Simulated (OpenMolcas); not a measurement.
**H2O (water): a chain of runs**

Wanted: a series of 9 runs (HF/pcseg-0, CASSCF(8,6)/pcseg-0, CASPT2(8,6)/pcseg-0, CASPT2[IPEA 0](8,6)/pcseg-0, SC-NEVPT2(8,6)/pcseg-0, PC-NEVPT2(8,6)/pcseg-0, MC-PDFT[tPBE](8,6)/pcseg-0, MRCI(8,6)/pcseg-0, and more) of H2O (water). 

The results are computed with OpenMolcas 26.06.

**What is known from experiment.**

The water molecule has been measured as vapour, isolated in solid neon, and enclosed singly in $\mathrm{C_{60}}$, where the cage alters its properties.

Infrared absorption of solid $\mathrm{H_2O@C_{60}}$ at 5 K puts the bending fundamental $\nu_2$ at $1569.2\ \mathrm{cm^{-1}}$ for ortho and $1571.0\ \mathrm{cm^{-1}}$ for para water, and the symmetric stretch $\nu_1$ at $3573.2$ and $3573.7\ \mathrm{cm^{-1}}$ respectively [2]. The antisymmetric stretch $\nu_3$, an average of two rovibrational lines, is $3659.6\ \mathrm{cm^{-1}}$ [2]. Combination bands lie at $5205.2$ ($\nu_2+\nu_3$), $6716.6$ ($2\nu_2+\nu_3$, 10 K) and $7065.8\ \mathrm{cm^{-1}}$ ($\nu_1+\nu_3$) [2]. The overtones $2\nu_2$, $3105.5\ \mathrm{cm^{-1}}$ at 10 K, and $2\nu_1$, $7027.0\ \mathrm{cm^{-1}}$, are estimates from para lines less their rotational energy [2]. Relative to free water, the cage lowers the bend and its overtone by 1.6% and the other frequencies by about 2.4% [2]. In solid neon at 6.5 K, a water band in the bending region appears at $1595.9\ \mathrm{cm^{-1}}$ [3]. Anharmonicity places the fundamentals of free water below its harmonic wavenumbers, by roughly $180\ \mathrm{cm^{-1}}$ for the stretches and $50\ \mathrm{cm^{-1}}$ for the bend, and the cage shift is additional.

The caged molecule also absorbs at $110\ \mathrm{cm^{-1}}$ through quantised motion of its centre of mass [2]. Fitted ground-state rotational constants, which absorb translation–rotation coupling, are $A=24.15\pm0.17$, $B=15.3\pm0.8$ and $C=8.48\pm0.07\ \mathrm{cm^{-1}}$ [2]. The dipole moment is $0.50\pm0.05$ D from infrared intensities, against $0.51\pm0.05$ D from earlier dielectric measurements [2]. Both are about a quarter of the free-molecule value, a reduction ascribed to the opposing dipole induced in the cage [2].

For $\mathrm{H_2{}^{17}O}$ vapour at 0.1–0.3 Pa, Lamb-dip spectroscopy gives $216698971.73\pm0.02$ MHz for the $1_{11}\leftarrow0_{00}$ line of the $(200)\leftarrow(000)$ overtone, with hyperfine structure removed [4]. This is a single rovibrational line, not the band origin. The $^{17}\mathrm{O}$ quadrupole coupling constants in the excited (200) state are $\chi_{aa}=-8.86\pm0.09$ and $\chi_{bb}=-1.86\pm0.14$ MHz, with $3\sigma$ uncertainties [4].

Electron impact gives an appearance energy of $12.6\pm0.5$ eV for $\mathrm{H_2O^+}$, measured on residual water from a copper carboxylate sample [5]. Emission from excited $\mathrm{H_2O^+}$ in high bending levels begins at $15.8\pm0.3$ eV, compared with an earlier $15.0\pm0.5$ eV [1]; these are not lowest ionisation energies.

Dissociation to $\mathrm{OH}(A\,^2\Sigma^+)$ has an emission threshold of $9.4\pm0.3$ eV, just above the thermochemical minimum, while an earlier measurement gave $9.0\pm0.3$ eV [1]. The two agree within their uncertainties. Balmer-$\alpha$ emission from the hydrogen fragment starts at $17.74\pm0.3$ eV, and emission from $\mathrm{OH^+}(A\,^3\Pi)$ at about $23.0\pm0.3$ eV [1]. The latter exceeds its thermochemical minimum by more than 1 eV, so it is better read as an onset of detectable emission than as a reaction energy.

Sources

[1] "Diagnostics of collisions between electrons and water molecules in near-ultraviolet and visible wavelengths" (2019, arXiv:1909.08878)
[2] "Infrared spectroscopy of endohedral water in C$_{60}$" (2021, arXiv:2102.06389)
[3] "Separate silicate and carbonaceous solids formed from mixed atomic and molecular species diffusing in neon ice" (2020, arXiv:2002.10728)
[4] "Hyperfine-Resolved Near-Infrared Spectra of H217O" (2021, doi:10.1021/acs.jpca.1c05681)
[5] "Electron interaction with copper(II) carboxylate compounds" (2018, doi:10.3762/bjnano.9.38)

The runs below aren't set against these values.

### 1 Starting point

The species is H2O (3 atoms), meant as a singlet with charge 0. As SMILES, `O`. The O1–H3 distance was set to 1.439 Å, away from the relaxed value. At this shape a bond of the SMILES string is far longer than usual.

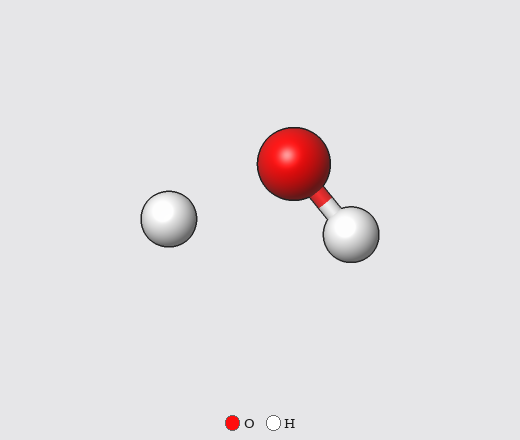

The structure, seen from a chosen angle (oxygen red, hydrogen white).

### 2 The energy at HF/pcseg-0 (run 1)

struct.xyz reads:

```xyz
3

O     -0.372153     0.674621    -0.123549
H      0.397047     1.022821     0.332351
H     -0.163800    -0.748600    -0.174700
```

step1.inp reads:

```
&GATEWAY
  BasLib=$CurrDir
  Coord=struct.xyz
  Basis=pcseg-0
  Group=NoSym

&SEWARD

&SCF
  PrOrbitals=1 1
```

The basis set pcseg-0 is read from a file made from the Basis Set Exchange's data (not shown).

On the command line:

```
$ export MOLCAS_MEM=1860
$ pymolcas step1.inp > step1.log
```

The log of the run:

```text
--- Start Module: gateway ---
[...]
--- Stop Module: gateway /rc=_RC_ALL_IS_WELL_ ---
--- Start Module: seward ---
[...]
      Basis functions           13
--- Stop Module: seward /rc=_RC_ALL_IS_WELL_ ---
--- Start Module: scf ---
[...]
       Convergence after   9 Iterations
[...]
::    Total SCF energy                                -75.6868548336
[...]
      Total spin, S                                     0.0000000000
[...]
      Total electronic charge=   10.000000
      Total            charge=   -0.000000
[...]
      Dipole Moment (debye):
      Origin of the operator (angstrom)=   -0.3175    0.6145   -0.1009
                   X=  1.9493E+00               Y= -1.2455E+00               Z=  9.1048E-01           Total=  2.4860E+00
      Quadrupole Moment (debye*angstrom):
[...]
--- Stop Module: scf /rc=_RC_ALL_IS_WELL_ ---
[...]
```

Wall time 1.6 s (1 thread of Arm Neoverse V1, shared host); peak memory 0.37 GiB.

### 3 The energy at CASSCF(8,6)/pcseg-0 (run 2)

struct.xyz is that of step 2.

step2.inp reads:

```
&GATEWAY
BasLib = $CurrDir
Coord = struct.xyz
Basis = pcseg-0
Group = NoSym
&SEWARD
&RASSCF
FileOrb = $CurrDir/step1.ScfOrb
Spin = 1
Nactel = 8 0 0
Inactive = 1
Ras2 = 6
OrbListing = Nothing
```

The basis set pcseg-0 is read from a file made from the Basis Set Exchange's data (not shown).

On the command line:

```
$ export MOLCAS_MEM=1860
$ pymolcas step2.inp > step2.log
```

The log of the run:

```text
--- Start Module: gateway ---
[...]
--- Stop Module: gateway /rc=_RC_ALL_IS_WELL_ ---
--- Start Module: seward ---
[...]
      Basis functions           13
--- Stop Module: seward /rc=_RC_ALL_IS_WELL_ ---
--- Start Module: rasscf ---
[...]
      Number of active orbitals                  6
[...]
      Spin quantum number                      0.0
[...]
      Active orbitals                            6
[...]
      Number of CSFs                           105
[...]
      Number of root(s) required                 1
[...]
      Convergence after 12 iterations
[...]
      printout of CI-coefficients larger than  0.05 for root  1
      energy=     -75.767915
      conf/sym  111111     Coeff  Weight
             1  222200  -0.96593 0.93302
            31  220220   0.22751 0.05176
            52  202202   0.09534 0.00909
      Natural orbitals and occupation numbers for root  1
      sym 1:   1.998317   1.976181   1.890914   1.999117   0.110732   0.024739
      ************************************************************************************************************************
      *                                                    Final results                                                     *
[...]
::    RASSCF root number  1 Total energy:    -75.76791467
[...]
      Total electronic charge=   10.000000
      Total            charge=   -0.000000
[...]
      Dipole Moment (debye):
      Origin of the operator (angstrom)=   -0.3175    0.6145   -0.1009
                   X=  1.7742E+00               Y= -7.2199E-01               Z=  8.7604E-01           Total=  2.1063E+00
      Quadrupole Moment (debye*angstrom):
[...]
--- Stop Module: rasscf /rc=_RC_ALL_IS_WELL_ ---
[...]
```

Run time: 1.8 s. Hardware: 1 thread of Arm Neoverse V1, shared host; peak memory 0.37 GiB.

Runs 3 to 8 aren't shown in full; the table further down has their settings and results.

### 4 The energy at MRACPF(8,6)/pcseg-0 (run 9)

struct.xyz is that of step 3.

step9.inp reads:

```
* H2O MR-ACPF

&GATEWAY
 BASLIB
 $CurrDir
 COORD
 struct.xyz
 BASIS
 pcseg-0
 GROUP
 NoSym

&SEWARD

&RASSCF
 FILEORB
 $CurrDir/step2.RasOrb
 SPIN
 1
 NACTEL
 8 0 0
 INACTIVE
 1
 RAS2
 6
 ORBLISTING
 Nothing

&MOTRA
 LUMORB
 FROZEN
 1

&GUGA
 ELECTRONS
 8
 SPIN
 1
 INACTIVE
 0
 ACTIVE
 6
 CIALL
 1

&MRCI
 ACPF
```

The basis set pcseg-0 is read from a file made from the Basis Set Exchange's data (not shown).

On the command line:

```
$ export MOLCAS_MEM=1860
$ pymolcas step9.inp > step9.log
```

The log of the run:

```text
--- Start Module: gateway ---
[...]
--- Stop Module: gateway /rc=_RC_ALL_IS_WELL_ ---
[...]
      Basis functions           13
[...]
      Number of active orbitals                  6
[...]
      Spin quantum number                      0.0
[...]
      Active orbitals                            6
[...]
      Number of CSFs                           105
[...]
      Number of root(s) required                 1
[...]
      Convergence after  4 iterations
[...]
      printout of CI-coefficients larger than  0.05 for root  1
      energy=     -75.767915
      conf/sym  111111     Coeff  Weight
             1  222200  -0.96593 0.93302
            31  220220   0.22751 0.05176
            52  202202   0.09534 0.00909
      Natural orbitals and occupation numbers for root  1
      sym 1:   1.998317   1.976181   1.890914   1.999117   0.110732   0.024739
      ************************************************************************************************************************
      *                                                    Final results                                                     *
[...]
::    RASSCF root number  1 Total energy:    -75.76791467
[...]
      Dipole Moment (debye):
      Origin of the operator (angstrom)=   -0.3175    0.6145   -0.1009
                   X=  1.7742E+00               Y= -7.2199E-01               Z=  8.7604E-01           Total=  2.1063E+00
      Quadrupole Moment (debye*angstrom):
[...]
--- Start Module: guga ---
[...]
       USE THE DEFAULT ACPF G-VALUE GFAC=  0.25000000000000000
[...]
    MR ACPF CALCULATION.
[...]
            REFERENCE CI ENERGY:   -75.76791467
[...]
        ACPF CORRELATION ENERGY:    -0.07944098
                    ACPF ENERGY:   -75.84735564
[...]
      Total electronic charge=   10.000000
      Total            charge=    0.000000
[...]
  ACPF State   1     Total energy:    -75.84735564
[...]
```

Run time: 2 s. Hardware: 1 thread of Arm Neoverse V1, shared host; peak memory 0.37 GiB.

### 5 All runs side by side

```csv
run,level,active rule,inactive,energy (Eh),dipole moment (D) of the reference,wall time
1,HF/pcseg-0,–,–,-75.686855,2.49,1.6 s
2,"CASSCF(8,6)/pcseg-0",full valence,1,-75.767915,2.11,1.8 s
3,"CASPT2(8,6)/pcseg-0",full valence,1,-75.840891,2.11,1.7 s
4,"CASPT2[IPEA 0](8,6)/pcseg-0",full valence,1,-75.841364,2.11,1.7 s
5,"SC-NEVPT2(8,6)/pcseg-0",full valence,1,-75.837452,2.11,1.8 s
6,"PC-NEVPT2(8,6)/pcseg-0",full valence,1,-75.839097,2.11,1.8 s
7,"MC-PDFT[tPBE](8,6)/pcseg-0",full valence,1,-76.023948,2.11,1.9 s
8,"MRCI(8,6)/pcseg-0",full valence,1,-75.846105,2.11,1.9 s
9,"MRACPF(8,6)/pcseg-0",full valence,1,-75.847356,2.11,2 s
```

### 6 Results

```
                                                  quantity         value
                  run 9, MRACPF(8,6)/pcseg-0: total energy  -75.84736 Eh
run 9, MRACPF(8,6)/pcseg-0: dipole moment (CASSCF density)        2.11 D
```

Below the HF energy at the same shape and in the same basis (pcseg-0): CASSCF(8,6) -81.1 mEh; CASPT2(8,6) -154.0 mEh; CASPT2[IPEA 0](8,6) -154.5 mEh; SC-NEVPT2(8,6) -150.6 mEh; PC-NEVPT2(8,6) -152.2 mEh; MRCI(8,6) -159.3 mEh. Active-space methods hold only the correlation inside their space unless a perturbation or CI step follows. All runs together took 16 s, the longest 2 s.
